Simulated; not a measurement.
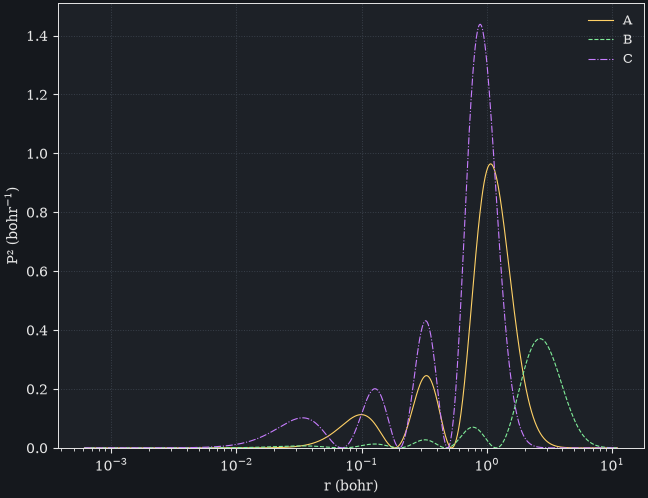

A free Pb atom in the configuration [Xe] 4f14 5d10 6s2 6p2 (high spin). Level of theory: scalar-relativistic Kohn-Sham, r2SCAN, spin-polarised, spherical densities, finite nucleus. Computed with the in-house radial solver.

The plot shows the radial probability densities P² of 6p up, 5d up and 5p up.

Question: Which curve belongs to which orbital?

Answer: A is 5d up; B is 6p up; C is 5p up. 5p up: outer maximum at 0.882 bohr, ⟨r⟩ = 0.979 bohr, 3 nodes, eigenvalue −87.9 eV; 5d up: outer maximum at 1.07 bohr, ⟨r⟩ = 1.31 bohr, 2 nodes, eigenvalue −21.7 eV; 6p up: outer maximum at 2.65 bohr, ⟨r⟩ = 3.28 bohr, 4 nodes, eigenvalue −4.18 eV.

The run behind this needed 0.26 s (wall time) on one thread (processor not recorded).
